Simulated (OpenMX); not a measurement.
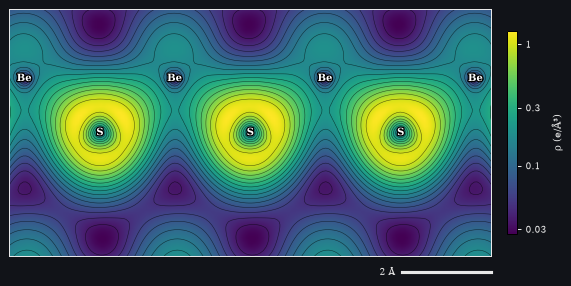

BeS. Valence pseudo-density on the (101̄) plane of the conventional cell.

Space group P1; changed on purpose from its base cell (cell strained at random at fixed volume).

Theory: OpenMX, OpenMX Kohn-Sham DFT of a periodic cell, LDA, OpenMX 2013 LDA set.

The density is the valence pseudo-density of a pseudopotential calculation; it isn't the true density close to the nuclei.

The calculation's input:

```
from ase import Atoms
from ase.calculators.openmx import OpenMX

atoms = Atoms(['S', 'Be'],
              cell=[[0.048392, 2.458087, 2.438935], [2.487218, 0.039098, 2.44823], [2.451292, 2.431455, 0.075024]],
              scaled_positions=[[0.75, 0.75, 0.75], [0.0, 0.0, 0.0]],
              pbc=True)

def calculator():
    omx = OpenMX(
        label='BeS',
        command='openmx',
        nohup=True,
        xc='LDA',
        kpts=(9, 9, 9),
        system_currentdirectory='./',
        data_path='./DFT_DATA13',
        level_of_fileout=1,
        definition_of_atomic_species=[['S', 'S7.0-s2p2d1', 'S_CA13'], ['Be', 'Be7.0-s2p1', 'Be_CA13']],
        atoms_speciesandcoordinates_unit='Ang',
        atoms_speciesandcoordinates=[['1', 'S', '0', '0', '0', 3.0, 3.0], ['2', 'Be', '0', '0', '0', 1.0, 1.0]],
        scf_spinpolarization='off',
        scf_electronictemperature=580.226,
        scf_energycutoff=300.0,
        scf_maxiter=100,
        scf_eigenvaluesolver='band',
        scf_mixing_type='rmm-diisk',
        scf_init_mixing_weight=0.05,
        scf_min_mixing_weight=0.001,
        scf_max_mixing_weight=0.3,
        scf_mixing_history=25,
        scf_mixing_startpulay=8,
        scf_criterion=1e-08,
        voronoi_charge=True,
        energy_decomposition=True,
    )
    return omx

atoms.calc = calculator()
print('stress_eV_A3', atoms.get_stress().round(8).tolist())
print('forces_eV_A', atoms.get_forces().round(6).tolist())
print('energy_eV', round(atoms.get_potential_energy(), 6))
```

Run with:

```sh
python run.py > run.log
```

Below, planes, directions and counts refer to the conventional cell (a = 3.37 Å, b = 3.37 Å, c = 3.45 Å, α = 60.98°, β = 61.51°, γ = 61.27°).

Interpret the plot.

- Atoms in the plane: S and Be.
- Be–S (2.06 Å): ρ at the midpoint is about 0.66 e/Å³.
- Be–S (2.09 Å): ρ at the midpoint is about 0.63 e/Å³.
- Between the atoms the lowest density in this plane is 0.03 e/Å³.

Timing: the OpenMX run behind this (2 atoms in its input) took 2 min of wall time on one thread of Arm Neoverse V2. The host was shared with other jobs.
